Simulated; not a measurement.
Run report: MgO, geometry relaxation (part 1 of 2)

System: MgO (Fm-3m, 2 atoms in the cell).
Method: DFT LDA, scalar-relativistic, plane waves, PAW, no spin polarisation.

The structure derives from an entry of the Crystallography Open Database. It belongs to a series of runs on one base structure; here: relaxed at 9 GPa.

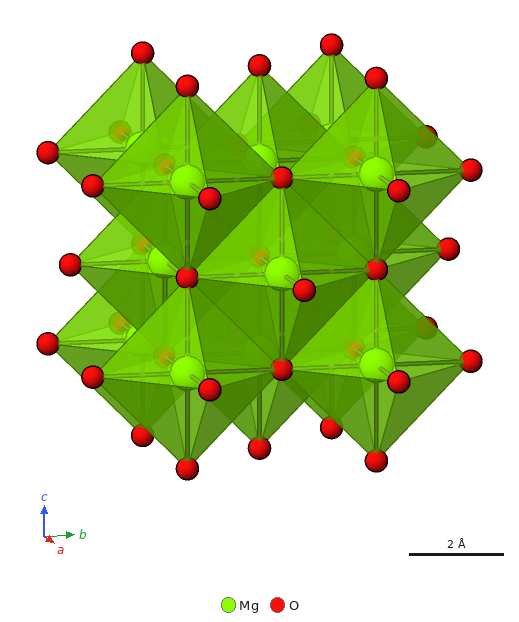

The input geometry (polyhedral view of the cell 4 times as large as that of the calculation, set on its symmetry axes, seen slightly off an axis; polyhedra are completed across the faces of the cell).

## Input file
```yaml
crystal:
  lattice:
    - [0.0, 2.0795508132, 2.0795508132]
    - [2.0795508132, 0.0, 2.0795508132]
    - [2.0795508132, 2.0795508132, 0.0]
  atoms:
    - { symbol: Mg, position: [0.0, 0.0, 0.0] }
    - { symbol: O, position: [0.5, 0.5, 0.5] }
basis:
  ecutwfc: 420
kpoints:
  mp_grid: { grid: [10, 10, 10] }
hamiltonian:
  xc: lda
scf:
  occupations: { method: fixed }
output:
  forces: true
  stress: true
  eigenvalues: true
  write_density: true
  write_potential: true
  elf: true
  volumetric_format: npy
relax:
  adjacent_minimum: "off"
  f_tol: 0.001
  max_steps: 60
  cell: { stress_tol: 0.02, p_target: 9.0 }
```

Launched with:
```bash
dft run input.yaml --threads 1 --pin off --max-ram 3072MiB --backend cpu --events-out ev --progress --plain --runs-dir out
```

## What the program printed
```
Engine: dft, x86_64-unknown-linux-gnu
Pseudopotentials: kind: paw
Pseudopotential: Mg, paw, valence charge 10, recommended cutoff 420 eV (normal), Mg.paw
Pseudopotential: O, paw, valence charge 6, recommended cutoff 420 eV (normal), O.paw
Functional definition: SPW92
  exchange = slater_x
  correlation = pw_c
Crystal: 2 atoms, lattice volume = 17.986 Å³
Basis set: ecut = 420 eV, 339 PW (Γ)
Bands: 12, of which v1, the nominal top of the filled ones, is band 8 counted from 1 (7 counted from 0)
Symmetry: 48 space group operations
Space group: Fm-3m (ITA 225), of the structure as read, at distance tolerance 2.6e-5 Å
k-points: 47 of 1000
Non-local potential: Mg, projectors of the file, l = 0: 3, l = 1: 2, l = 2: 1
Non-local potential: O, projectors of the file, l = 0: 2, l = 1: 2, l = 2: 1
PAW form: soft (Blöchl's): semilocal exchange-correlation on the pseudo side does not see the compensation charge
PAW frozen core: Mg, regenerated for the run's functional, and the local potential with it (the file was generated under x = pbe(κ = 0.804, μ = 0.2195149727645171), c = pbe(β = 0.06672455060314922))
PAW frozen core: O, regenerated for the run's functional, and the local potential with it (the file was generated under x = pbe(κ = 0.804, μ = 0.2195149727645171), c = pbe(β = 0.06672455060314922))
PAW one-centre angular grid: Mg, 110 points (default); XC on 64 Gauss nodes
PAW one-centre angular grid: O, 110 points (default); XC on 64 Gauss nodes
Initial density: superposition of atomic densities (neutral atoms: chi_scale 0, normalization atom), corrected by the library's trained network
Initial wavefunctions: pseudopotential atomic-orbital guess
Functional: x = slater, c = lda
SCF iter   1: F=—  HF=-2460.083347 eV  |F-HF|=—  |Δ(HF+E_count)|=         —  Δρ=1.80e-2  dr2=4.59e-2  ethr=1.77e-3  ⟨swp⟩=4.7  Hψ=2968  notcnv=0  defer=80
preconditioner: auto → none  [insulator: Δε(μ)=4.883 eV  Ē_g=18.541 eV  n_scr=8 (ndim 8)  ℏωp=24.8 eV  f_vac=0.000  ε∞_Penn≈2.8]
SCF iter   2: F=—  HF=-2460.068442 eV  |F-HF|=—  |Δ(HF+E_count)|=   1.49e-2  Δρ=8.92e-3  dr2=7.39e-3  ethr=2.87e-4  ⟨swp⟩=2.5  Hψ=1184  notcnv=0  defer=91
SCF iter   3: F=—  HF=-2460.065733 eV  |F-HF|=—  |Δ(HF+E_count)|=   2.71e-3  Δρ=1.95e-3  dr2=3.80e-4  ethr=4.62e-5  ⟨swp⟩=2.0  Hψ=828  notcnv=0  defer=92
SCF iter   4: F=—  HF=-2460.065516 eV  |F-HF|=—  |Δ(HF+E_count)|=   2.17e-4  Δρ=4.20e-4  dr2=1.39e-5  ethr=2.37e-6  ⟨swp⟩=2.1  Hψ=962  notcnv=0  defer=83
SCF iter   5: F=—  HF=-2460.065511 eV  |F-HF|=—  |Δ(HF+E_count)|=   5.32e-6  Δρ=2.54e-5  dr2=7.26e-8  ethr=8.71e-8  ⟨swp⟩=2.0  Hψ=884  notcnv=0
SCF iter   6: F=-2460.065510 eV  HF=-2460.065510 eV  |F-HF|=1.29e-10  |Δ(HF+E_count)|=   2.34e-8  Δρ=2.30e-6  dr2=5.07e-10  ethr=4.54e-10  ⟨swp⟩=7.0  Hψ=3741  notcnv=0
SCF 1 converged in 6 iterations: F = -2460.065510 eV  dr2 = 5.07e-10
  greatest PAW one-centre occupation: 1.000 electrons in one spin orbital (limit 2), on the Mg atom at site 0 (counted from 0), in its partial waves of l = 1
relax step   1: F+E_penalty+E_count = -2460.06551050 eV  Δ(F+E_penalty+E_count) = +0.000e0 eV  max|allowed force component| = 7.593e-30 eV/Å  Δτ_max = 0.0000 Å  P = -0.001 GPa  Ω = 17.986 Å³  (6 SCF iters, dr2 threshold 1.00e-7 eV, accepted)
Crystal: 2 atoms, lattice volume = 17.613 Å³
Basis set: ecut = 420 eV, 331 PW (Γ)
Initial density: handed on by an earlier stage of this run
Initial wavefunctions: those handed on with the density
iter 1 solved again at ethr=4.87e-6 eV; its pass at ethr=3.10e-3 eV (dr2=7.79e-4 eV) is discarded
SCF iter   1: F=—  HF=-2460.063257 eV  |F-HF|=—  |Δ(HF+E_count)|=         —  Δρ=2.47e-3  dr2=8.15e-4  ethr=4.87e-6  ⟨swp⟩=1.1  Hψ=3424  notcnv=0  defer=89
preconditioner: auto → none  [insulator: Δε(μ)=5.269 eV  Ē_g=18.935 eV  n_scr=8 (ndim 8)  ℏωp=25.0 eV  f_vac=0.000  ε∞_Penn≈2.7]
SCF iter   2: F=—  HF=-2460.063045 eV  |F-HF|=—  |Δ(HF+E_count)|=   2.12e-4  Δρ=1.17e-3  dr2=1.51e-4  ethr=4.87e-6  ⟨swp⟩=2.0  Hψ=838  notcnv=0  defer=91
SCF iter   3: F=—  HF=-2460.062999 eV  |F-HF|=—  |Δ(HF+E_count)|=   4.64e-5  Δρ=3.33e-4  dr2=1.02e-5  ethr=9.47e-7  ⟨swp⟩=2.0  Hψ=796  notcnv=0  defer=55
SCF iter   4: F=—  HF=-2460.062997 eV  |F-HF|=—  |Δ(HF+E_count)|=   1.42e-6  Δρ=6.04e-5  dr2=2.90e-7  ethr=6.39e-8  ⟨swp⟩=2.0  Hψ=754  notcnv=0  defer=80
SCF iter   5: F=-2460.062997 eV  HF=-2460.062997 eV  |F-HF|=7.90e-10  |Δ(HF+E_count)|=  5.57e-10  Δρ=4.65e-6  dr2=1.48e-9  ethr=1.25e-9  ⟨swp⟩=9.5  Hψ=4152  notcnv=0
SCF 2 converged in 5 iterations: F = -2460.062997 eV  dr2 = 1.48e-9
relax step   2: F+E_penalty+E_count = -2460.06299732 eV  Δ(F+E_penalty+E_count) = +2.513e-3 eV  max|allowed force component| = 5.506e-30 eV/Å  Δτ_max = 0.0000 Å  P = +3.962 GPa  Ω = 17.613 Å³  energy of the carried Pulay correction = +2.025e-3 eV  (5 SCF iters, dr2 threshold 2.00e-7 eV, accepted)
Crystal: 2 atoms, lattice volume = 17.160 Å³
iter 1 solved again at ethr=8.14e-6 eV; its pass at ethr=3.10e-3 eV (dr2=1.30e-3 eV) is discarded
SCF iter   1: F=—  HF=-2460.047348 eV  |F-HF|=—  |Δ(HF+E_count)|=         —  Δρ=3.24e-3  dr2=1.37e-3  ethr=8.14e-6  ⟨swp⟩=1.1  Hψ=3434  notcnv=0  defer=87
preconditioner: auto → none  [insulator: Δε(μ)=5.551 eV  Ē_g=19.250 eV  n_scr=8 (ndim 8)  ℏωp=25.4 eV  f_vac=0.000  ε∞_Penn≈2.7]
SCF iter   2: F=—  HF=-2460.046979 eV  |F-HF|=—  |Δ(HF+E_count)|=   3.69e-4  Δρ=1.50e-3  dr2=2.38e-4  ethr=8.14e-6  ⟨swp⟩=2.0  Hψ=842  notcnv=0  defer=92
SCF iter   3: F=—  HF=-2460.046905 eV  |F-HF|=—  |Δ(HF+E_count)|=   7.44e-5  Δρ=4.12e-4  dr2=1.49e-5  ethr=1.49e-6  ⟨swp⟩=2.0  Hψ=806  notcnv=0  defer=82
SCF iter   4: F=—  HF=-2460.046903 eV  |F-HF|=—  |Δ(HF+E_count)|=   1.40e-6  Δρ=7.21e-5  dr2=3.89e-7  ethr=9.31e-8  ⟨swp⟩=2.0  Hψ=868  notcnv=0
SCF iter   5: F=-2460.046903 eV  HF=-2460.046903 eV  |F-HF|=1.14e-9  |Δ(HF+E_count)|=   1.21e-8  Δρ=5.38e-6  dr2=1.84e-9  ethr=1.25e-9  ⟨swp⟩=9.4  Hψ=4179  notcnv=0
SCF 3 converged in 5 iterations: F = -2460.046903 eV  dr2 = 1.84e-9
  greatest PAW one-centre occupation: 1.001 electrons in one spin orbital (limit 2), on the Mg atom at site 0 (counted from 0), in its partial waves of l = 1
relax step   3: F+E_penalty+E_count = -2460.04690312 eV  Δ(F+E_penalty+E_count) = +1.609e-2 eV  max|allowed force component| = 3.681e-29 eV/Å  Δτ_max = 0.0000 Å  P = +9.318 GPa  Ω = 17.160 Å³  energy of the carried Pulay correction = +4.539e-3 eV  (5 SCF iters, dr2 threshold 2.00e-7 eV, accepted)
Crystal: 2 atoms, lattice volume = 17.187 Å³
iter 1 solved again at ethr=3.32e-8 eV; its pass at ethr=3.10e-3 eV (dr2=5.32e-6 eV) is discarded
SCF iter   1: F=—  HF=-2460.048257 eV  |F-HF|=—  |Δ(HF+E_count)|=         —  Δρ=1.97e-4  dr2=5.08e-6  ethr=3.32e-8  ⟨swp⟩=2.1  Hψ=3175  notcnv=0
preconditioner: auto → none  [insulator: Δε(μ)=5.511 eV  Ē_g=19.210 eV  n_scr=8 (ndim 8)  ℏωp=25.3 eV  f_vac=0.000  ε∞_Penn≈2.7]
SCF iter   2: F=—  HF=-2460.048256 eV  |F-HF|=—  |Δ(HF+E_count)|=   1.37e-6  Δρ=9.04e-5  dr2=8.80e-7  ethr=3.18e-8  ⟨swp⟩=2.0  Hψ=746  notcnv=0
SCF iter   3: F=-2460.048256 eV  HF=-2460.048256 eV  |F-HF|=1.76e-8  |Δ(HF+E_count)|=   2.81e-7  Δρ=2.27e-5  dr2=4.59e-8  ethr=1.25e-9  ⟨swp⟩=9.1  Hψ=4031  notcnv=0
SCF 4 converged in 3 iterations: F = -2460.048256 eV  dr2 = 4.59e-8
relax step   4: F+E_penalty+E_count = -2460.04825552 eV  Δ(F+E_penalty+E_count) = -1.352e-3 eV  max|allowed force component| = 1.183e-30 eV/Å  Δτ_max = 0.0000 Å  P = +8.991 GPa  Ω = 17.187 Å³  energy of the carried Pulay correction = +4.391e-3 eV  (3 SCF iters, dr2 threshold 2.00e-7 eV, accepted)
Initial wavefunctions: pseudopotential atomic-orbital guess (no wavefunctions were taken with the density)
iter 1 solved again at ethr=3.28e-8 eV; its pass at ethr=3.10e-3 eV (dr2=5.25e-6 eV) is discarded
SCF iter   1: F=—  HF=-2460.044959 eV  |F-HF|=—  |Δ(HF+E_count)|=         —  Δρ=4.19e-4  dr2=4.43e-6  ethr=3.28e-8  ⟨swp⟩=2.9  Hψ=4454  notcnv=0  defer=88
preconditioner: auto → none  [insulator: Δε(μ)=5.512 eV  Ē_g=19.211 eV  n_scr=8 (ndim 8)  ℏωp=25.3 eV  f_vac=0.000  ε∞_Penn≈2.7]
SCF iter   2: F=—  HF=-2460.044959 eV  |F-HF|=—  |Δ(HF+E_count)|=   5.20e-8  Δρ=1.92e-4  dr2=1.39e-6  ethr=2.77e-8  ⟨swp⟩=2.0  Hψ=749  notcnv=0  defer=65
SCF iter   3: F=—  HF=-2460.044959 eV  |F-HF|=—  |Δ(HF+E_count)|=   6.29e-7  Δρ=8.99e-5  dr2=2.27e-7  ethr=8.72e-9  ⟨swp⟩=2.0  Hψ=662  notcnv=0  defer=15
SCF iter   4: F=—  HF=-2460.044959 eV  |F-HF|=—  |Δ(HF+E_count)|=   1.64e-8  Δρ=5.18e-6  dr2=1.16e-9  ethr=1.42e-9  ⟨swp⟩=2.0  Hψ=752  notcnv=0  defer=15
SCF iter   5: F=—  HF=-2460.044959 eV  |F-HF|=—  |Δ(HF+E_count)|=  2.29e-10  Δρ=5.09e-7  dr2=1.54e-11  ethr=7.28e-12  ⟨swp⟩=1.2  Hψ=604  notcnv=0  defer=15
SCF iter   6: F=-2460.044959 eV  HF=-2460.044959 eV  |F-HF|=0.00e0  |Δ(HF+E_count)|=  3.18e-12  Δρ=2.44e-8  dr2=6.09e-14  ethr=1.00e-12  ⟨swp⟩=6.5  Hψ=2673  notcnv=0
SCF 5 converged in 6 iterations: F = -2460.044959 eV  dr2 = 6.09e-14
relax step   5: F+E_penalty+E_count = -2460.04495929 eV  Δ(F+E_penalty+E_count) = +3.296e-3 eV  max|allowed force component| = 2.761e-30 eV/Å  Δτ_max = 0.0000 Å  P = +8.621 GPa  Ω = 17.187 Å³  stress off target by 3.79e-1 GPa  SCF on the basis re-selected at this cell (its energy is not comparable with the rows above)  (6 SCF iters)
basis re-selected at this cell: Δ(F+E_penalty+E_count) = +3.296e-3 eV, ΔP = -0.370 GPa vs the last step (what re-selecting the basis moved, of the pressure what is left beyond the Pulay correction that the steps carried, after the strain that the cell walked since its last selection, with what the two solves' SCF thresholds leave and, on support functions, any second-order correction that the steps lacked; it is no measure of the basis error at this ecutwfc). This SCF's stress stands 3.79e-1 GPa from its target on what of the cell is left free (relax.cell.stress_tol is 2.00e-2 GPa) and its largest allowed force component is 2.76e-30 eV/Å (relax.f_tol is 1.00e-3 eV/Å): not within both, so this SCF does not close the relaxation
Crystal: 2 atoms, lattice volume = 17.156 Å³
iter 1 solved again at ethr=4.51e-8 eV; its pass at ethr=3.10e-3 eV (dr2=7.22e-6 eV) is discarded
SCF iter   1: F=—  HF=-2460.043453 eV  |F-HF|=—  |Δ(HF+E_count)|=         —  Δρ=2.30e-4  dr2=6.93e-6  ethr=4.51e-8  ⟨swp⟩=2.1  Hψ=3154  notcnv=0
preconditioner: auto → none  [insulator: Δε(μ)=5.533 eV  Ē_g=19.234 eV  n_scr=8 (ndim 8)  ℏωp=25.4 eV  f_vac=0.000  ε∞_Penn≈2.7]
SCF iter   2: F=—  HF=-2460.043451 eV  |F-HF|=—  |Δ(HF+E_count)|=   1.85e-6  Δρ=1.06e-4  dr2=1.20e-6  ethr=4.33e-8  ⟨swp⟩=2.0  Hψ=746  notcnv=0
SCF iter   3: F=-2460.043450 eV  HF=-2460.043450 eV  |F-HF|=2.12e-8  |Δ(HF+E_count)|=   3.75e-7  Δρ=2.83e-5  dr2=6.86e-8  ethr=1.25e-9  ⟨swp⟩=7.7  Hψ=4044  notcnv=0
SCF 6 converged in 3 iterations: F = -2460.043450 eV  dr2 = 6.86e-8
relax step   6: F+E_penalty+E_count = -2460.04345033 eV  Δ(F+E_penalty+E_count) = +1.509e-3 eV  max|allowed force component| = 4.733e-30 eV/Å  Δτ_max = 0.0000 Å  P = +8.998 GPa  Ω = 17.156 Å³  energy of the carried Pulay correction = +1.632e-4 eV  (3 SCF iters, dr2 threshold 2.00e-7 eV, accepted)
iter 1 solved again at ethr=2.22e-8 eV; its pass at ethr=3.10e-3 eV (dr2=3.55e-6 eV) is discarded
SCF iter   1: F=—  HF=-2460.043302 eV  |F-HF|=—  |Δ(HF+E_count)|=         —  Δρ=2.91e-5  dr2=6.67e-8  ethr=2.22e-8  ⟨swp⟩=3.4  Hψ=4562  notcnv=0  defer=88
preconditioner: auto → none  [insulator: Δε(μ)=5.531 eV  Ē_g=19.233 eV  n_scr=8 (ndim 8)  ℏωp=25.4 eV  f_vac=0.000  ε∞_Penn≈2.7]
SCF iter   2: F=—  HF=-2460.043303 eV  |F-HF|=—  |Δ(HF+E_count)|=   1.37e-6  Δρ=1.55e-5  dr2=1.56e-8  ethr=4.17e-10  ⟨swp⟩=1.6  Hψ=671  notcnv=0  defer=59
SCF iter   3: F=—  HF=-2460.043303 eV  |F-HF|=—  |Δ(HF+E_count)|=   2.11e-9  Δρ=4.43e-6  dr2=2.41e-9  ethr=9.72e-11  ⟨swp⟩=2.1  Hψ=690  notcnv=0  defer=59
SCF iter   4: F=—  HF=-2460.043303 eV  |F-HF|=—  |Δ(HF+E_count)|=  7.28e-10  Δρ=7.47e-7  dr2=7.18e-11  ethr=1.51e-11  ⟨swp⟩=2.0  Hψ=745  notcnv=0  defer=59
SCF iter   5: F=-2460.043303 eV  HF=-2460.043303 eV  |F-HF|=4.55e-13  |Δ(HF+E_count)|=  1.82e-11  Δρ=9.59e-8  dr2=8.21e-13  ethr=1.00e-12  ⟨swp⟩=6.1  Hψ=2971  notcnv=0
SCF 7 converged in 5 iterations: F = -2460.043303 eV  dr2 = 8.21e-13
relax step   7: F+E_penalty+E_count = -2460.04330335 eV  Δ(F+E_penalty+E_count) = +1.470e-4 eV  max|allowed force component| = 7.100e-30 eV/Å  Δτ_max = 0.0000 Å  P = +8.991 GPa  Ω = 17.156 Å³  stress off target by 8.96e-3 GPa  SCF on the basis re-selected at this cell (its energy is not comparable with the rows above)  (5 SCF iters)
```

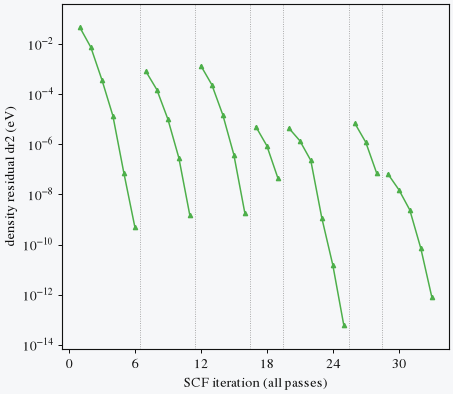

Convergence of the self-consistent field: density residual dr2 against the SCF iteration. The dotted lines part the SCF passes of the relaxation: geometry steps, rejected trials and re-solves on a re-selected basis. The 7 passes take 3 to 6 iterations each, 33 in all.

The LDA cell relaxation behind this (2 atoms in its input) took 3.9 s (wall time) on one thread of Intel Xeon Platinum 8488C (Sapphire Rapids), with a peak memory of 0.34 GiB. The host was shared, and the program was a development build.
